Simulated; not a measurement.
# Vibrational modes of In₂Pt

Damiaoite (In₂Pt, space group Fm3̄m, No. 225), a = 6.313 Å. The arrows show how the atoms move in one of the vibrations at the zone centre; half a period later all arrows turn round. Modes computed with LDA from force constants that density-functional perturbation theory gave on 3 × 3 × 3 wavevectors (a plane-wave cutoff of 420 eV and 12 × 12 × 12 k-points), at the computed lattice constants.

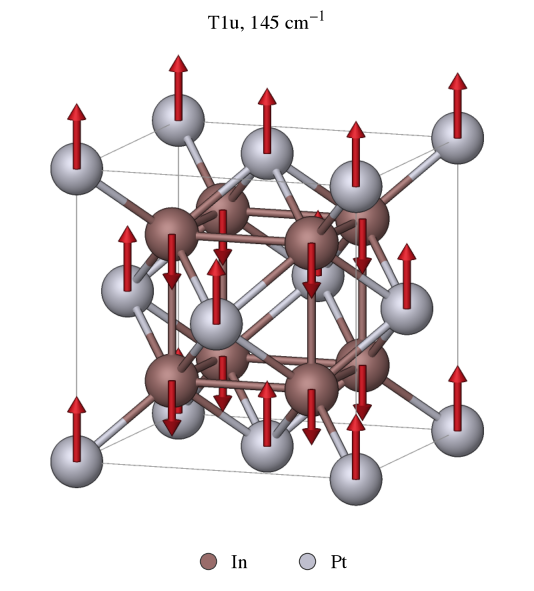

The T1u mode at 145 cm⁻¹ is threefold, so the motion can also point elsewhere; in it Pt has 54 % of the kinetic energy.

Cost of the run (DFPT phonons, LDA, In2Pt, 3 atoms, k-mesh 12×12×12, cutoff 420 eV, q-mesh 3×3×3): 7.3 min of wall time on 2 threads of Intel Xeon Platinum 8488C (Sapphire Rapids), shared host.
